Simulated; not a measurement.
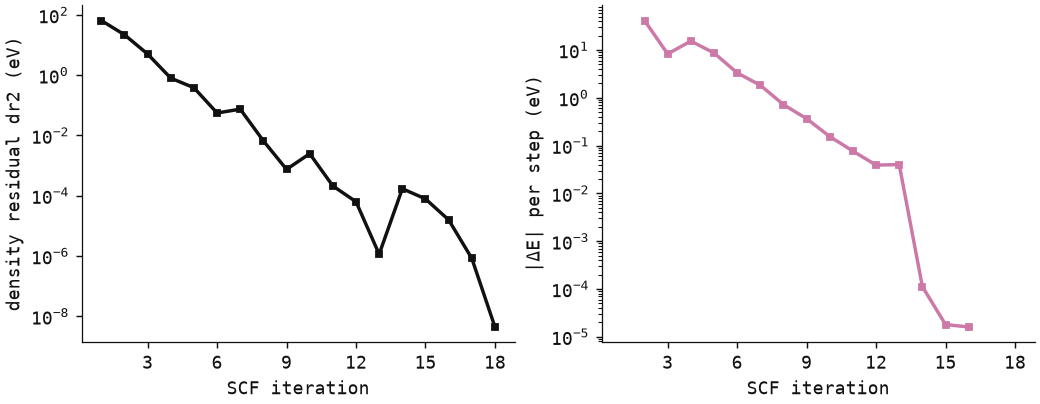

The plot shows the SCF iterations of a calculation: density residual dr2, step-to-step change of the Harris–Foulkes energy. Energy differences below 3 × 10⁻⁶ eV aren't drawn. dr2 is the charge part; the magnetisation has a residual of its own.

Eu2H3Cl (18 atoms in the cell), run with an electronic-structure code.

```
crystal:
  lattice:
    - [0.0, 0.0, 6.6737785584]
    - [-5.9958062408, 3.4616803471, 0.0]
    - [0.0, -6.9233606943, 0.0]
  atoms:
    - { symbol: Cl, position: [0.0, 0.3333333333, 0.6666666667] }
    - { symbol: Cl, position: [0.0, 0.6666666667, 0.3333333333] }
    - { symbol: Cl, position: [0.0, 1.0, 1.0] }
    - { symbol: Eu, position: [0.7032351923, 1.0, 0.3333333333], spin: 7.29 }
    - { symbol: Eu, position: [0.7032351923, 0.3333333333, 1.0], spin: 7.29 }
    - { symbol: Eu, position: [0.7032351923, 0.6666666667, 0.6666666667], spin: 7.29 }
    - { symbol: Eu, position: [0.2967648077, 0.3333333333, 0.3333333333], spin: 7.29 }
    - { symbol: Eu, position: [0.2967648077, 0.6666666667, 0.0], spin: 7.29 }
    - { symbol: Eu, position: [0.2967648077, 1.0, 0.6666666667], spin: 7.29 }
    - { symbol: H, position: [0.3467550179, 1.0, 0.3333333333] }
    - { symbol: H, position: [0.3467550179, 0.3333333333, 1.0] }
    - { symbol: H, position: [0.3467550179, 0.6666666667, 0.6666666667] }
    - { symbol: H, position: [0.6532449821, 0.3333333333, 0.3333333333] }
    - { symbol: H, position: [0.6532449821, 0.6666666667, 0.0] }
    - { symbol: H, position: [0.6532449821, 1.0, 0.6666666667] }
    - { symbol: H, position: [0.5, 0.6666666667, 0.3333333333] }
    - { symbol: H, position: [0.5, 0.0, 1.0] }
    - { symbol: H, position: [0.5, 0.3333333333, 0.6666666667] }
basis:
  ecutwfc: 420
  xc_grid: 2
kpoints:
  mp_grid: { grid: [3, 4, 4], shift: [0.0, 0.0, 0.0] }
hamiltonian:
  xc: pbesol
  hubbard: { sites: [{ species: Eu, l: f, u_eff: 3.0 }], double_counting: amf }
scf:
  occupations: { method: gaussian, width: 0.05 }
  lower_state_search: "off"
output:
  forces: true
  eigenvalues: true
  stress: true
magnetization:
  spin_polarized: true
```

Command:
```bash
dft run input.yaml --threads 8 --pin off --max-ram 14336MiB --backend cpu --events-out ev --progress --plain --runs-dir out
```

Was self-consistency reached?

It converged, after 18 iterations. The residual falls unevenly and jumps up by a factor of two or more twice on the way down, most sharply at step 14 (by a factor of about 100). The program keeps the magnetisation out of the quasi-Newton mixer until iteration 11 and then restarts the mixer with it. From the first spectrum the program read the system as an insulator and chose the Resta preconditioner.

Read the residual at the first and at the last step drawn.

It starts near 60 and ends near 4 × 10⁻⁹ eV.

Run time: the run behind this (18 atoms in its input) took 17 s of wall time on 8 threads of Arm Neoverse V2, with a peak memory of 1.8 GiB. The host was shared with other jobs. The program was a development build.
